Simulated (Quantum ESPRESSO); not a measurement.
# Counting the atoms in a cell of SnO

Romarchite (SnO), tetragonal, space group P4/nmm (No. 129), with a = 3.876 Å and c = 5.032 Å. This is the relaxed structure, by PBE in Quantum ESPRESSO.

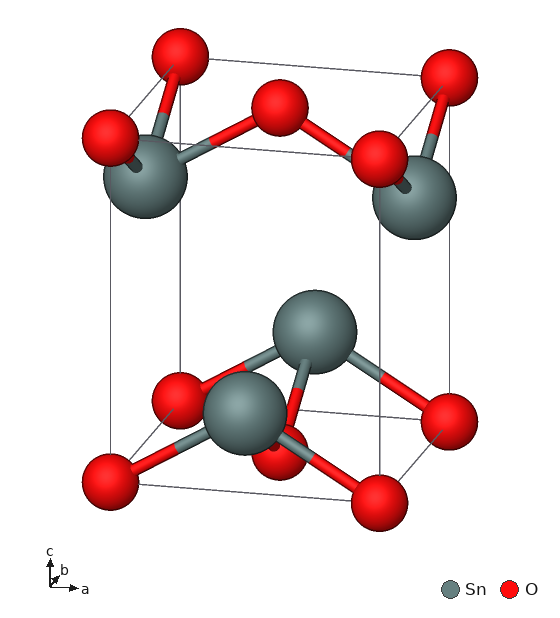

An atom on a face belongs half to this cell, one on an edge a quarter and one at a corner an eighth, since the neighbouring cells share it. That gives:

| element | place | drawn | share of each | atoms |
| --- | --- | --- | --- | --- |
| Sn | on a face | 4 | 1/2 | 2 |
| O | at a corner | 8 | 1/8 | 1 |
| O | on a face | 2 | 1/2 | 1 |

So the cell holds 2 Sn and 2 O, which is two formula units of SnO.

Its volume is 75.60 Å³ and the atoms in it weigh 269.42 u, so the density is 269.42 × 1.6605 / 75.60 = 5.92 g/cm³.

The relaxed cell's volume is 8.2 % larger than the measured one.

The run (Quantum ESPRESSO's pw.x, cell relaxation, PBE, SnO, 4 atoms, k-mesh 7×7×6, cutoff 1142.9 eV) took 4.7 min on 4 MPI ranks of Arm Neoverse V2, shared host.

[This study's Quantum ESPRESSO runs used version 7.5.]
